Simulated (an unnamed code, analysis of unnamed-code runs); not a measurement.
# Charge state −1 of C_P in BP (F-43m)

One charge state (−1) of a substitutional impurity in BP (F-43m), run in a cell of 64 host atoms with 1 P taken out and 1 C put in.

Method: plane-wave PAW DFT, r2SCAN; relaxation and single points of a defect supercell at fixed charge in a uniform background, in the unnamed code.

**1. The starting structure**

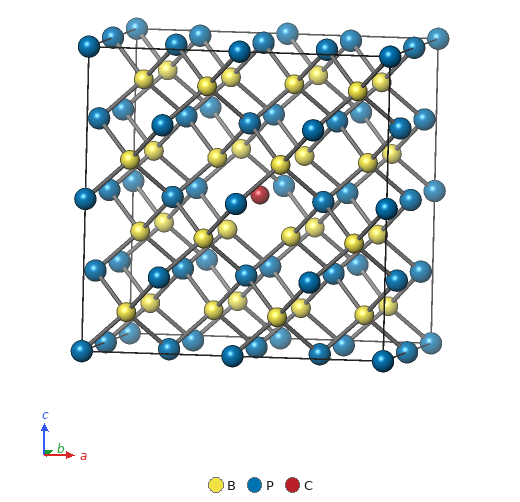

The cell as given, slightly off an axis (boron yellow, phosphorus blue, carbon red). Bonds to atoms that aren't drawn are left out. Some periodic images of atoms are drawn too.

The cell holds 64 atoms: 32 B, 31 P and 1 C. Its edges and angles: a = 9.073 Å, b = 9.073 Å, c = 9.073 Å, α = 90.0°, β = 90.0°, γ = 90.0°. It derives from BP (space group F-43m). Nearest the centre at fractional (0.375, 0.375, 0.375): C8 at 0.00 Å, B12 at 1.96 Å, B19 at 1.96 Å, B34 at 1.96 Å, B57 at 1.96 Å, P7 at 3.21 Å, P6 at 3.21 Å, P5 at 3.21 Å. The cell carries charge −1.

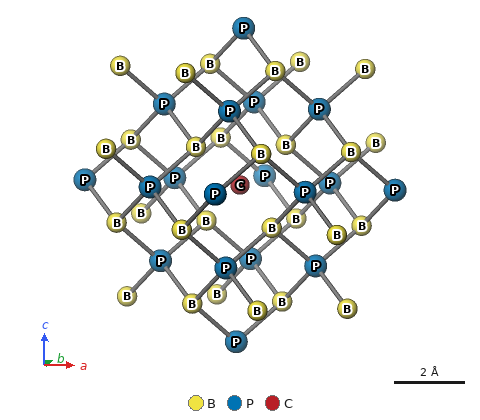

The atoms within 5 Å of the centre.

As a file:

```xyz
64
Lattice="9.0728 0.0000 0.0000 0.0000 0.0000 -9.0728 0.0000 9.0728 0.0000" Properties=species:S:1:pos:R:3 pbc="T T T"
B     0.0000    0.0000    0.0000
B     0.0000    2.2682   -2.2682
B     2.2682    2.2682    0.0000
B     2.2682    0.0000   -2.2682
P     1.1341    3.4023   -1.1341
P     1.1341    1.1341   -3.4023
P     3.4023    1.1341   -1.1341
C     3.4023    3.4023   -3.4023
B     0.0000    4.5364    0.0000
B     0.0000    6.8046   -2.2682
B     2.2682    6.8046    0.0000
B     2.2682    4.5364   -2.2682
P     1.1341    7.9387   -1.1341
P     1.1341    5.6705   -3.4023
P     3.4023    5.6705   -1.1341
P     3.4023    7.9387   -3.4023
B     0.0000    0.0000   -4.5364
B     0.0000    2.2682   -6.8046
B     2.2682    2.2682   -4.5364
B     2.2682    0.0000   -6.8046
P     1.1341    3.4023   -5.6705
P     1.1341    1.1341   -7.9387
P     3.4023    1.1341   -5.6705
P     3.4023    3.4023   -7.9387
B     0.0000    4.5364   -4.5364
B     0.0000    6.8046   -6.8046
B     2.2682    6.8046   -4.5364
B     2.2682    4.5364   -6.8046
P     1.1341    7.9387   -5.6705
P     1.1341    5.6705   -7.9387
P     3.4023    5.6705   -5.6705
P     3.4023    7.9387   -7.9387
B     4.5364    0.0000    0.0000
B     4.5364    2.2682   -2.2682
B     6.8046    2.2682    0.0000
B     6.8046    0.0000   -2.2682
P     5.6705    3.4023   -1.1341
P     5.6705    1.1341   -3.4023
P     7.9387    1.1341   -1.1341
P     7.9387    3.4023   -3.4023
B     4.5364    4.5364    0.0000
B     4.5364    6.8046   -2.2682
B     6.8046    6.8046    0.0000
B     6.8046    4.5364   -2.2682
P     5.6705    7.9387   -1.1341
P     5.6705    5.6705   -3.4023
P     7.9387    5.6705   -1.1341
P     7.9387    7.9387   -3.4023
B     4.5364    0.0000   -4.5364
B     4.5364    2.2682   -6.8046
B     6.8046    2.2682   -4.5364
B     6.8046    0.0000   -6.8046
P     5.6705    3.4023   -5.6705
P     5.6705    1.1341   -7.9387
P     7.9387    1.1341   -5.6705
P     7.9387    3.4023   -7.9387
B     4.5364    4.5364   -4.5364
B     4.5364    6.8046   -6.8046
B     6.8046    6.8046   -4.5364
B     6.8046    4.5364   -6.8046
P     5.6705    7.9387   -5.6705
P     5.6705    5.6705   -7.9387
P     7.9387    5.6705   -5.6705
P     7.9387    7.9387   -7.9387
```

The host's dielectric constants go in as inputs: 9.30 for the electrons alone, 9.45 with the ions, computed on the host (DFPT, PBEsol, on the LDA cell), and a cell off the functional's own equilibrium shifts the ionic part.

The cell's shortest repeat is 9.1 Å.

**2. Geometry, r2SCAN**

Each atom starts 0.05 Å or so off its site in a random direction: a symmetric start keeps its symmetry, and would miss off-centre moves and Jahn–Teller distortions. Forces are taken at the zone centre alone. The cell holds 1 electron more than the neutral one, with a uniform background that keeps it neutral on the whole.

Input file qm1.relax_smeared/input.yaml:

```yaml
crystal:
  lattice:
    - [4.53640391, 0.0, 0.0]
    - [0.0, 0.0, -4.53640391]
    - [0.0, 4.53640391, 0.0]
  atoms:
    - { symbol: B, position: [0.0, 0.0, 0.0] }
    - { symbol: B, position: [0.0, 0.5, 0.5] }
    - { symbol: B, position: [0.5, 0.0, 0.5] }
    - { symbol: B, position: [0.5, 0.5, 0.0] }
    - { symbol: P, position: [0.25, 0.25, 0.75] }
    - { symbol: P, position: [0.25, 0.75, 0.25] }
    - { symbol: P, position: [0.75, 0.25, 0.25] }
    - { symbol: P, position: [0.75, 0.75, 0.75] }
  supercell: [2, 2, 2]
  defects: [{ substitution: { at: 7, symbol: C } }]
total_charge: -1
basis:
  ecutwfc: 500
  xc_grid: 2
hamiltonian:
  xc: r2scan
kpoints:
  mp_grid: { grid: [1, 1, 1] }
scf:
  occupations: { method: fermi_dirac, width: 0.01 }
  max_iter: 60
output:
  forces: true
  charged_corrections: { epsilon: 9.3, static_epsilon: 9.45 }
relax:
  f_tol: 0.01
  max_steps: 80
  random_displacement: { amplitude: 0.05, seed: 9035 }
checkpoint:
  write: "../qm1.relax_smeared.run"
  compress: false
  write_wavefunctions: true
  write_every: 100000
```

Launch:

```
$ dft run input.yaml --threads 4 --pin off --max-ram 7536MiB --backend cpu --events-out ev --progress --plain --runs-dir out
```

Numbers of over 12 decimals in the logs are rounded to 6 here.

Log:

```text
[... repeated set-up lines and file paths are left out, and long positions are rounded to six places ...]
Engine: dft, aarch64-unknown-linux-gnu
Pseudopotentials: kind: paw
Pseudopotential: B, paw, valence charge 3, recommended cutoff 500 eV (meta_gga), B.paw
Pseudopotential: P, paw, valence charge 5, recommended cutoff 500 eV (meta_gga), P.paw
Pseudopotential: C, paw, valence charge 4, recommended cutoff 500 eV (meta_gga), C.paw
Functional definition: r2SCAN
  parameter k0 = 0.174
  parameter k1 = 0.065
  parameter a1 = 4.9479
  exchange = r2scan_x(k0 = k0, k1 = k1, a1 = a1)
  correlation = r2scan_c
Crystal: 64 atoms, lattice volume = 746.836 Å³
Basis set: ecut = 500 eV, 18949 PW (Γ), exchange–correlation on 144×144×144 points (8 copies of the dense FFT grid, shifted against one another)
Bands: 192, of which v1, the nominal top of the filled ones, is band 128 counted from 1 (127 counted from 0)
Symmetry: 1 space group operations
k-points: 1
Non-local potential: B, projectors of the file, l = 0: 2, l = 1: 2, l = 2: 1
Non-local potential: P, projectors of the file, l = 0: 2, l = 1: 2, l = 2: 2
Non-local potential: C, projectors of the file, l = 0: 2, l = 1: 2, l = 2: 1
PAW form: soft (Blöchl's): semilocal exchange-correlation on the pseudo side does not see the compensation charge
PAW frozen core: B, regenerated for the run's functional (the file was generated under x = pbe(κ = 0.804, μ = 0.219515), c = pbe(β = 0.066725))
PAW frozen core: P, regenerated for the run's functional (the file was generated under x = pbe(κ = 0.804, μ = 0.219515), c = pbe(β = 0.066725))
PAW frozen core: C, regenerated for the run's functional (the file was generated under x = pbe(κ = 0.804, μ = 0.219515), c = pbe(β = 0.066725))
PAW one-centre angular grid: B, 302 points (default); XC on 160 Gauss nodes
PAW one-centre angular grid: P, 302 points (default); XC on 160 Gauss nodes
PAW one-centre angular grid: C, 302 points (default); XC on 239 of its mesh's 2573 points in the sphere
Initial density: superposition of atomic densities (neutral atoms scaled as one to the charged cell's electrons: chi_scale 0, normalization atom), corrected by the library's trained network
Initial wavefunctions: pseudopotential atomic-orbital guess
Functional: x = r2scan, c = r2scan; τ floored in thin density (d = 2e-4 eV/Å³)
SCF iter   1: F=—  HF=-28803.586975 eV  |F-HF|=—  |Δ(HF+E_count)|=         —  Δρ=5.80e-3  dr2=1.74e-1  dr2_τ=4.54e0  ethr=1.77e-3  ⟨swp⟩=7.0  Hψ=980  notcnv=0  defer=26
preconditioner: auto → Resta (q_TF=auto, 2.282 Å⁻¹)  ε∞=4.6  [insulator: Δε(μ)=1.157 eV  Ē_g=11.383 eV  σ=0.010 eV  W_gap=1.00  n_scr=146 (ndim 8)  ℏωp=21.7 eV  f_vac=0.000  D(μ)=0.00/eV (n_scr^D=0)  ε∞_Penn≈4.6]
SCF iter   2: F=—  HF=-28804.846051 eV  |F-HF|=—  |Δ(HF+E_count)|=    1.26e0  Δρ=4.07e-3  dr2=6.64e-2  dr2_τ=1.42e-3  ethr=6.80e-5  ⟨swp⟩=3.0  Hψ=359  notcnv=0  defer=59
SCF iter   3: F=—  HF=-28804.855446 eV  |F-HF|=—  |Δ(HF+E_count)|=   9.40e-3  Δρ=5.36e-4  dr2=3.01e-3  dr2_τ=1.01e-3  ethr=2.59e-5  ⟨swp⟩=3.0  Hψ=244  notcnv=0  defer=59
SCF iter   4: F=—  HF=-28804.855199 eV  |F-HF|=—  |Δ(HF+E_count)|=   2.46e-4  Δρ=2.68e-4  dr2=3.44e-4  dr2_τ=3.22e-5  ethr=1.18e-6  ⟨swp⟩=3.0  Hψ=246  notcnv=0  defer=59
SCF iter   5: F=—  HF=-28804.855874 eV  |F-HF|=—  |Δ(HF+E_count)|=   6.74e-4  Δρ=9.05e-5  dr2=8.55e-5  dr2_τ=1.01e-5  ethr=1.34e-7  ⟨swp⟩=2.0  Hψ=298  notcnv=0  defer=59
SCF iter   6: F=—  HF=-28804.855866 eV  |F-HF|=—  |Δ(HF+E_count)|=   7.39e-6  Δρ=2.23e-5  dr2=3.22e-6  dr2_τ=6.13e-7  ethr=3.34e-8  ⟨swp⟩=3.0  Hψ=241  notcnv=0  defer=59
SCF iter   7: F=-28804.855868 eV  HF=-28804.855868 eV  |F-HF|=3.40e-8  |Δ(HF+E_count)|=   1.57e-6  Δρ=5.66e-6  dr2=1.97e-7  dr2_τ=2.56e-8  ethr=9.77e-10  ⟨swp⟩=4.0  Hψ=549  notcnv=0
SCF 1 converged in 7 iterations: F = -28804.855868 eV  dr2 = 1.97e-7
  greatest PAW one-centre occupation: 0.772 electrons in one spin orbital (limit 2), on the P atom at site 13 (counted from 0), in its partial waves of l = 0
relax step   1: F+E_penalty+E_count = -28804.85586776 eV  Δ(F+E_penalty+E_count) = +0.000e0 eV  max|allowed force component| = 2.787e0 eV/Å  Δτ_max = 0.0000 Å  (7 SCF iters, dr2 threshold 2.50e-6 eV, accepted)
[... the SCF cycles and remarks between the steps are left out from here to the last step ...]
relax step   2: F+E_penalty+E_count = -28807.32340999 eV  Δ(F+E_penalty+E_count) = -2.468e0 eV  max|allowed force component| = 1.332e0 eV/Å  Δτ_max = 0.1763 Å  (6 SCF iters, dr2 threshold 1.00e-4 eV, accepted)
relax step   3: F+E_penalty+E_count = -28807.92963535 eV  Δ(F+E_penalty+E_count) = -6.062e-1 eV  max|allowed force component| = 9.464e-2 eV/Å  Δτ_max = 0.0958 Å  (5 SCF iters, dr2 threshold 1.00e-4 eV, accepted)
relax step   4: F+E_penalty+E_count = -28807.93367504 eV  Δ(F+E_penalty+E_count) = -4.040e-3 eV  max|allowed force component| = 1.338e-2 eV/Å  Δτ_max = 0.0109 Å  (5 SCF iters, dr2 threshold 5.60e-7 eV, accepted)
SCF iter   1: F=—  HF=-28807.933143 eV  |F-HF|=—  |Δ(HF+E_count)|=         —  Δρ=6.34e-5  dr2=3.55e-5  dr2_τ=1.24e-5  ethr=1.62e-7  ⟨swp⟩=4.0  Hψ=447  notcnv=0  defer=58
SCF iter   2: F=—  HF=-28807.933733 eV  |F-HF|=—  |Δ(HF+E_count)|=   5.91e-4  Δρ=3.11e-5  dr2=5.68e-6  dr2_τ=1.85e-7  ethr=1.38e-8  ⟨swp⟩=2.0  Hψ=323  notcnv=0  defer=58
SCF iter   3: F=—  HF=-28807.933733 eV  |F-HF|=—  |Δ(HF+E_count)|=   2.13e-7  Δρ=8.26e-6  dr2=3.26e-7  dr2_τ=2.20e-8  ethr=2.22e-9  ⟨swp⟩=2.0  Hψ=218  notcnv=0  defer=58
SCF iter   4: F=-28807.933733 eV  HF=-28807.933733 eV  |F-HF|=1.20e-9  |Δ(HF+E_count)|=   6.41e-8  Δρ=1.20e-6  dr2=1.02e-8  dr2_τ=8.29e-10  ethr=3.91e-11  ⟨swp⟩=5.0  Hψ=603  notcnv=0
SCF 5 converged in 4 iterations: F = -28807.933733 eV  dr2 = 1.02e-8
relax step   5: F+E_penalty+E_count = -28807.93373317 eV  Δ(F+E_penalty+E_count) = -5.813e-5 eV  max|allowed force component| = 2.348e-4 eV/Å  Δτ_max = 0.0010 Å  (4 SCF iters, accepted)
NSCF: frozen V_eff on 1 k-points
the band table was solved once a step of the walk had ended and its energy, with any forces and stress, was formed, with the checks that follow a solve (1075 applications of the Hamiltonian). They found nothing against the state; [...]
iter 1 solved again at ethr=3.94e-12 eV; its pass at ethr=3.10e-3 eV (dr2=1.01e-8 eV) is discarded
SCF iter   1: F=—  HF=-28807.933733 eV  |F-HF|=—  |Δ(HF+E_count)|=         —  Δρ=1.20e-6  dr2=1.02e-8  dr2_τ=8.31e-10  ethr=3.94e-12  ⟨swp⟩=1.0  Hψ=534  notcnv=0
SCF iter   2: F=-28807.933733 eV  HF=-28807.933733 eV  |F-HF|=1.28e-9  |Δ(HF+E_count)|=   1.94e-9  Δρ=7.15e-7  dr2=3.34e-9  dr2_τ=8.67e-11  ethr=3.94e-12  ⟨swp⟩=3.0  Hψ=430  notcnv=0
SCF 6 converged in 2 iterations: F = -28807.933733 eV  dr2 = 3.34e-9
NSCF: frozen V_eff on 1 k-points
the band table was solved once a step of the walk had ended and its energy, with any forces and stress, was formed, with the checks that follow a solve (716 applications of the Hamiltonian). They found nothing against the state; [...]
SCF converged after 2 iterations
Free energy (F): -28807.933733 eV
Harris-Foulkes:  -28807.933733 eV  (|F-HF|=1.28e-9)
Internal energy: -28807.933733 eV  (E = F + TS)
E sigma→0 (E₀):  -28807.933733 eV
Fermi energy:    9.938835 eV
--- Per-component energies (eV) ---
  E_band       = 605.987428
  E_kinetic    = 3926.471644
  E_local      = -2229.916927  (includes V_loc(G=0)·N_el)
  E_nonlocal   = 1403.200691
  E_hartree    = 576.873033
  E_xc         = -2909.921408
  E_vxc        = -3467.987219  (∫ρ·V_xc dr)
  E_paw        = -20511.451375  (= ΣΔE_a)
  E_vpaw       = -338.211820  (= ΣTr[D̂ρ^β])
  E_aug_tail   = -0.000030  (compensation charges beyond the density's cutoff)
  E_vtau       = 158.685120  (kinetic-family band-sum trace: ∫τ·v_τ [+ j·A + Jᵃ·Aᵃ] dr)
  E_ewald      = -9059.758335
  E_core_change = -3.431027  (= ΣΔE_core)
  E_smearing   = -0.000000  (= −TS)
  E_closure    = 0.000000  (closes the sum)
  E_deformation_potential = -16.096907  (in the stress; not in F)
  Σ components = -28807.933733   (vs F -28807.933733, Δ=0.00e0)
--- Forces (eV/Å), atoms counted from 1 ---
  atom   1  B     -0.00007325    -0.00005133     0.00008489
  atom   2  B     -0.00004978    -0.00000880     0.00000404
  [... 2 atoms left out ...]
  atom   5  P      0.00016002    -0.00008679    -0.00005707
  [... 2 atoms left out ...]
  atom   8  C      0.00000119    -0.00004159     0.00010316
  [... 3 atoms left out ...]
  atom  12  B      0.00005537     0.00003535     0.00006110
  [... 1 atom left out ...]
  atom  14  P      0.00010653    -0.00011490    -0.00011372
  atom  15  P      0.00005610    -0.00005760    -0.00005787
  [... 3 atoms left out ...]
  atom  19  B     -0.00013554    -0.00008085    -0.00005103
  [... 3 atoms left out ...]
  atom  23  P      0.00013487     0.00003969     0.00007909
  [... 7 atoms left out ...]
  atom  31  P     -0.00003198    -0.00013296     0.00010597
  [... 2 atoms left out ...]
  atom  34  B      0.00009475    -0.00008930     0.00008160
  [... 22 atoms left out ...]
  atom  57  B      0.00004269     0.00011880    -0.00010282
  [... 7 atoms left out ...]
  max |Σ_I F_I| component: 1.17e-3 eV/Å
--- Charged-cell corrections in eV (Makov–Payne, q = -1.000 e, ε = 9.450) ---
  F (periodic)     = -28807.933733  (uncorrected; the corrections below are reported, never added to it)
  E_corr1          = +0.238261  (monopole, q²α_M/2εL)
  F Makov-Payne    = -28807.695472  (F + E_corr1; no measured alignment; for a localised charge, not one spread in a band: unchecked)
  no potential alignment in this run, which stands beside a crystal: run the host's input off dft write-host-input, and read the two finished runs by dft place-levels (neither reads a slab, a wire or a sheet, whose cell leaves a vacuum)
--- Band table (eV) ---
  k-point 0: bands = ["-7.1000", "-5.5532", "-5.5532", "-5.5470", [... 184 left out ...] "16.0712", "16.0712", "16.0712", "16.1174"]
--- Relaxed structure (5 steps of the walk, 5 accepted, 0 SCFs on fresh bases) ---
  F+E_penalty+E_count = -28807.93373317 eV   max|allowed force component| = 2.348e-4 eV/Å
  atoms:
    - { symbol: B, position: [9.850696228839808e-5, -0.000300, -0.000182] }
    - { symbol: B, position: [0.000376, 0.249336, 0.249455] }
    [... 2 atoms left out ...]
    - { symbol: P, position: [0.129084, 0.128688, 0.374336] }
    [... 2 atoms left out ...]
    - { symbol: C, position: [0.375099, 0.374701, 0.374820] }
    [... 3 atoms left out ...]
    - { symbol: B, position: [0.265528, 0.265131, 0.484390] }
    [... 1 atom left out ...]
    - { symbol: P, position: [0.129085, 0.375184, 0.620834] }
    - { symbol: P, position: [0.375582, 0.128687, 0.620833] }
    [... 3 atoms left out ...]
    - { symbol: B, position: [0.265529, 0.484271, 0.265250] }
    [... 3 atoms left out ...]
    - { symbol: P, position: [0.375582, 0.620714, 0.128806] }
    [... 7 atoms left out ...]
    - { symbol: P, position: [0.374616, 0.620715, 0.620834] }
    [... 2 atoms left out ...]
    - { symbol: B, position: [0.484669, 0.265132, 0.265250] }
    [... 22 atoms left out ...]
    - { symbol: B, position: [0.484669, 0.484271, 0.484389] }
    [... 7 atoms left out ...]
```

It took 34 s on 4 threads of Arm Neoverse V2, shared host; peak memory 1.1 GiB; 2.1 min of CPU time.

Step by step:

```
step  energy less that of the first step (eV)  largest force component (eV/Å)
   1                                   0.0000                          2.7873
   2                                  -2.4675                          1.3318
   3                                  -3.0738                          0.0946
   4                                  -3.0778                          0.0134
   5                                  -3.0779                          0.0002
```

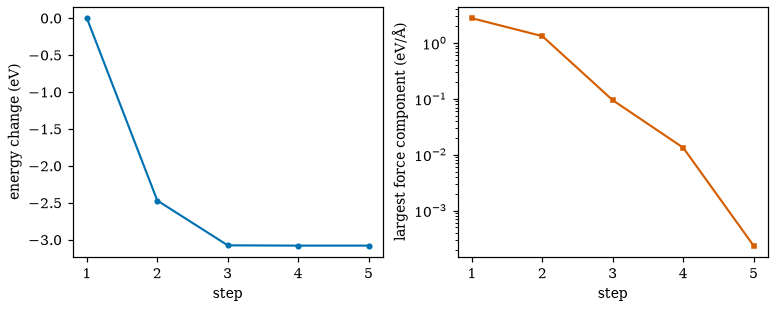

Energy and largest force along the relaxation.

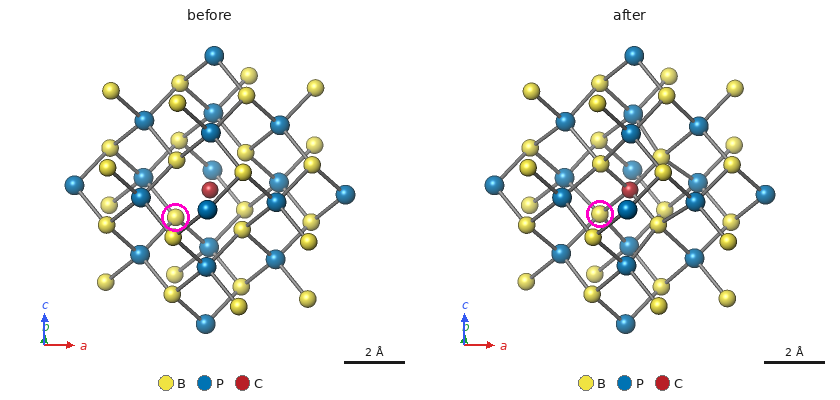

Before and after: the atoms that start within 5 Å of the centre. B19, which moves most, is ringed if it is among them.

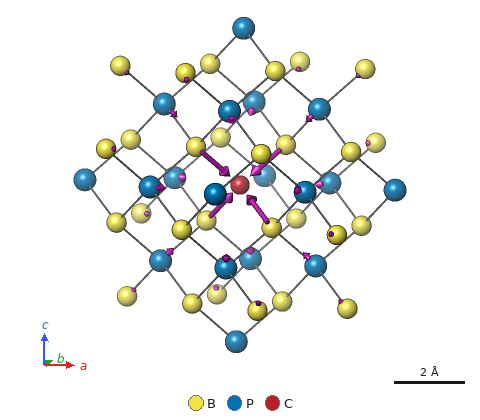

Displacements in the relaxation from the typed sites near the centre, exaggerated, the mean shift taken out; the longest in the cell stands for 0.24 Å.

The atoms that moved most (Å, from the sites as typed, ahead of the random displacement, the mean shift of all atoms taken out):

| atom | dx | dy | dz | length |
| --- | --- | --- | --- | --- |
| B19 | 0.140 | 0.140 | 0.140 | 0.242 |
| B34 | -0.140 | 0.140 | -0.140 | 0.242 |
| B57 | -0.140 | -0.140 | 0.140 | 0.242 |
| B12 | 0.140 | -0.140 | -0.140 | 0.242 |
| P15 | 0.004 | -0.036 | -0.036 | 0.051 |
| P23 | 0.004 | 0.036 | 0.036 | 0.051 |
| P7 | -0.004 | 0.036 | -0.036 | 0.051 |
| P37 | -0.036 | 0.004 | -0.036 | 0.051 |

The largest force component ends at 0.0002 eV/Å, within the tolerance of 0.01 eV/Å. The energy fell by 3.08 eV, counted from the randomly displaced start.

Neighbours of C8 at the end:

| atom | distance (Å) |
| --- | --- |
| B19 | 1.722 |
| B57 | 1.722 |
| B34 | 1.722 |
| B12 | 1.722 |
| P15 | 3.157 |
| P23 | 3.157 |
| P21 | 3.157 |
| P31 | 3.157 |
| P7 | 3.157 |
| P37 | 3.157 |
| P14 | 3.157 |
| P46 | 3.157 |
| P53 | 3.157 |
| P6 | 3.157 |
| P5 | 3.157 |
| P38 | 3.157 |

(Part 1 of 2 ends here.)

[Logs are printed without paths, hosts, clocks, repeated set-up lines and the standing remarks that a program may print on its own settings, such as how far it seeks lower states.]

[Hosts, paths, dates, database ids (printed as entryN), source tags and the programs' standing remarks are cut or masked in the printed files.]

[A defect's name tells the site on which it was built; relaxed atoms can leave that site.]

[For some hosts the program warned that the k-mesh of the response run may be too coarse for force constants and the static dielectric constant; such warnings are not shown here.]
